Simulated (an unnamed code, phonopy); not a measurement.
# AlFe (Pm-3m): a volume series of phonon spectra, part 4 of 4

Which modes of AlFe drive its thermal expansion?

unnamed code; DFT PBEsol, scalar-relativistic, plane waves, PAW.

So far. Step 16 (Phonons, V/V0 1.05): No mode is imaginary beyond numerical noise at the solved wavevectors. The highest zone-centre mode (no LO–TO term) moved by -8.0 % for a volume change of +5.0 %.

### Step 17. How the modes move with volume (continued)

The mean mode Grueneisen parameter by wavenumber:

| wavenumber (cm⁻¹) | mean mode Grueneisen parameter |
| --- | --- |
| 7 | - |
| 33 | 1.25 |
| 46 | 1.41 |
| 73 | 1.47 |
| 100 | 1.88 |
| 126 | 2.34 |
| 140 | 2.23 |
| 166 | 2.09 |
| 193 | 1.96 |
| 206 | 1.92 |
| 232 | 1.7 |
| 259 | 1.33 |
| 272 | 1.26 |
| 299 | 1.79 |
| 325 | 1.75 |
| 352 | 1.78 |
| 365 | 1.79 |
| 392 | 1.82 |

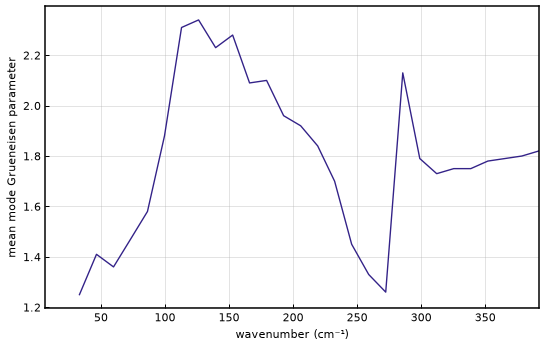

Mean mode Grueneisen parameter against wavenumber.

Volume series, by row:

| V/V0 | V (Å³/atom) | pressure (GPa) | E - E0 (meV/atom) | gap (eV) | zero-point energy (meV/atom) | lowest on the path (cm⁻¹) | highest at Gamma without the LO-TO term (cm⁻¹) |
| --- | --- | --- | --- | --- | --- | --- | --- |
| 0.97 | 11.17 | 6.155 | 6.225 | 0 | 50.81 | 0 | 376.8 |
| 0.985 | 11.35 | 2.957 | 1.448 | 0 | 49.45 | 0 | 367.5 |
| 1 | 11.52 | 0 | 0 | 0 | 48.11 | 0 | 358.5 |
| 1.015 | 11.69 | -2.733 | 1.629 | 0 | 46.78 | 0 | 349.6 |
| 1.03 | 11.87 | -5.259 | 6.101 | 0 | 45.47 | 0 | 340.9 |
| 1.05 | 12.1 | -8.327 | 16.11 | 0 | 43.73 | 0 | 329.7 |

The optical frequency at Gamma without the LO-TO term, mode 4 by V/V0:

| V/V0 | optical frequency at Gamma without the LO-TO term, mode 4 (cm⁻¹) |
| --- | --- |
| 0.9700 | 377 |
| 0.9850 | 368 |
| 1.0000 | 358 |
| 1.0150 | 350 |
| 1.0300 | 341 |
| 1.0500 | 330 |

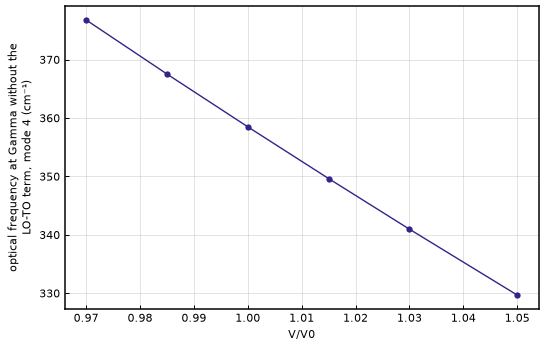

Optical frequency at Gamma without the LO-TO term, mode 4 against V/V0.

Grüneisen at points, by row:

| point | branch | frequency (cm⁻¹) | mode Grüneisen parameter |
| --- | --- | --- | --- |
| Γ | 4 | 358.5 | 1.66 |
| X | 1 | 226 | 2.04 |
| X | 2 | 230 | 1.51 |
| X | 4 | 291.2 | 1.62 |
| X | 6 | 294.1 | 2.88 |
| M | 1 | 116 | 1.7 |
| M | 3 | 271.6 | 1.23 |
| M | 4 | 297.8 | 1.54 |
| M | 5 | 398.7 | 1.83 |
| R | 1 | 233.1 | 2.03 |
| R | 4 | 359.8 | 1.63 |

### Step 18. Quasi-harmonic fit by phonopy

This step gave:

```yaml
volume_expansion_coefficient_at_300_k: 34.6 1e-6/K
isothermal_bulk_modulus_at_300_k: 177.2 GPa
c_p_at_300_k: 22.30 J/mol-atom/K
grueneisen_parameter_at_300_k: 1.971
```

Energy (each curve on its own zero) against volume; values in meV/atom:

| volume (Å³/atom) | static | F at 0 K | F at 300 K | F at 1000 K |
| --- | --- | --- | --- | --- |
| 11.175 | 6.22 | 9.64 | 12.7 | 25.3 |
| 11.348 | 1.45 | 3.51 | 5.41 | 13.3 |
| 11.521 | 0 | 0.71 | 1.47 | 4.46 |
| 11.693 | 1.63 | 1.02 | 0.58 | -1.44 |
| 11.866 | 6.1 | 4.18 | 2.48 | -4.7 |
| 12.097 | 16.1 | 12.4 | 8.94 | -5.45 |

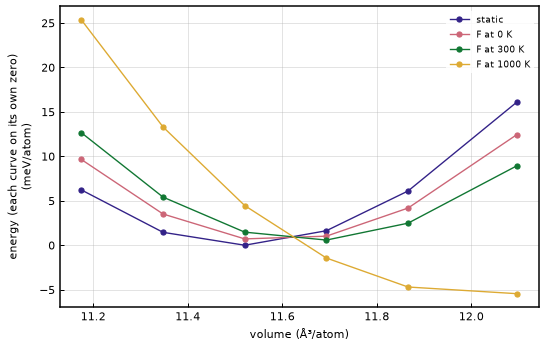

Energy (each curve on its own zero) against volume.

Phonopy-qha, vinet fit of F(V) at each temperature; no electronic free energy. Qha vinet, by row:

| T (K) | fitted volume (Å³/atom) | alpha_V (1e-6/K) | B_T (GPa) | C_P (J/mol-atom/K) | Grueneisen |
| --- | --- | --- | --- | --- | --- |
| 100 | 11.6 | 15.65 | 185 | 10.02 | 2.008 |
| 150 | 11.61 | 23.83 | 183.4 | 15.56 | 1.973 |
| 200 | 11.62 | 28.98 | 181.5 | 18.94 | 1.965 |
| 250 | 11.64 | 32.29 | 179.4 | 20.99 | 1.966 |
| 300 | 11.66 | 34.6 | 177.2 | 22.3 | 1.971 |
| 350 | 11.68 | 36.36 | 174.9 | 23.19 | 1.979 |
| 400 | 11.7 | 37.81 | 172.6 | 23.84 | 1.988 |
| 450 | 11.72 | 39.09 | 170.1 | 24.34 | 1.998 |
| 500 | 11.75 | 40.29 | 167.6 | 24.75 | 2.009 |
| 550 | 11.77 | 41.43 | 165 | 25.09 | 2.021 |
| 600 | 11.8 | 42.57 | 162.3 | 25.39 | 2.034 |
| 650 | 11.82 | 43.72 | 159.6 | 25.67 | 2.048 |
| 700 | 11.85 | 44.91 | 156.7 | 25.94 | 2.062 |
| 750 | 11.88 | 46.14 | 153.8 | 26.19 | 2.078 |
| 800 | 11.9 | 47.44 | 150.9 | 26.45 | 2.094 |
| 850 | 11.93 | 48.8 | 147.8 | 26.7 | 2.111 |
| 900 | 11.96 | 50.26 | 144.7 | 26.97 | 2.129 |

Volume expansion coefficient, phonopy-qha, Vinet against temperature:

| temperature (K) | volume expansion coefficient, phonopy-qha, Vinet (1e-6/K) |
| --- | --- |
| 100 | 15.7 |
| 200 | 29.0 |
| 300 | 34.6 |
| 400 | 37.8 |
| 500 | 40.3 |
| 600 | 42.6 |
| 700 | 44.9 |
| 800 | 47.4 |
| 900 | 50.3 |

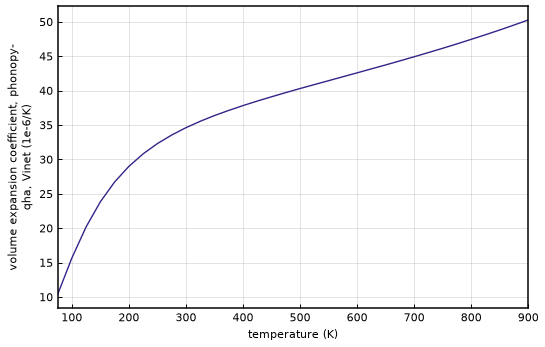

Volume expansion coefficient, phonopy-qha, Vinet, plotted against temperature.

The fit gives a volume expansion of 34.6 × 10⁻⁶/K at 300 K.

### Step 19. Results

* volume expansion coefficient at 300 K: 34.6 1e-6/K
* isothermal bulk modulus at 300 K: 177.2 GPa
* C_P at 300 K: 22.30 J/mol-atom/K
* Grüneisen parameter at 300 K: 1.971
* mean mode Grüneisen parameter at 300 K: 1.91

What this shows: Near room temperature AlFe expands by 34.6 × 10⁻⁶/K in volume by PBEsol, with C_P = 22.3 J/(mol K) per mole of atoms and B_T = 177 GPa. The table stops at 900 K because beyond it the fitted volume comes within 1 % of the largest computed cell, where the fit loses its support. C_P at room temperature is 89 % of the classical 3R an atom, so the stiffest modes are still partly frozen out. The fit leaves out the electrons' free energy, which adds to C_P and to the expansion of a metal at high temperature. The heat-capacity-weighted Grüneisen parameter goes from 2.07 at 50 K to 1.90 at 800 K. Weighting γ by the density of states and each mode's heat capacity at 300 K, modes below 130 cm⁻¹ give about 12 % of the sum of γC that drives the expansion, those up to 260 cm⁻¹ 45 % and the rest 43 %. Among the labelled points γ is largest for branch 6 at X (294 cm⁻¹, 2.9) and smallest for branch 3 at M (272 cm⁻¹, 1.2). The program warned that a few bands missed the eigensolver's threshold in at least one of the runs. The PAW files were made for PBE and are used here under another functional, for which the program regenerates the frozen cores.

Wall times in the study that this comes from, which may hold more runs than are used here (unnamed code, PBEsol, spin-polarised, AlFe, 2 atoms, cutoff 420 eV), all on 4 threads of Intel Xeon 6975P-C (Granite Rapids), shared host:

| run | k-mesh | q-mesh | runs | wall time |
| --- | --- | --- | --- | --- |
| SCF | 6×6×6 | – | 1 | 0.6 s |
| cell relaxation | 6×6×6 | – | 1 | 1.7 s |
| cell relaxation | 14×14×14 | – | 1 | 5.4 s |
| cell relaxation | 16×16×16 | – | 1 | 6.7 s |
| DFPT phonons | 16×16×16 | 4×4×4 | 6 | 5.9 to 6.4 min each |
| SCF | 16×16×16 | – | 5 | 1.9 to 2.2 s each |

[Logs are printed without paths, hosts, clocks, repeated set-up lines and the standing remarks that a program may print on its own settings, such as how far it seeks lower states.]

[Hosts, paths, dates, database ids (printed as entryN), source tags and the programs' standing remarks are cut or masked in the printed files.]

[A step with changed settings may run another functional than the one named; its input shows which.]

[Pressures of single members of a volume series are the stress at the run's cutoff; with an incomplete basis they can lie off −dE/dV of the same runs, and they are not shown converged.]
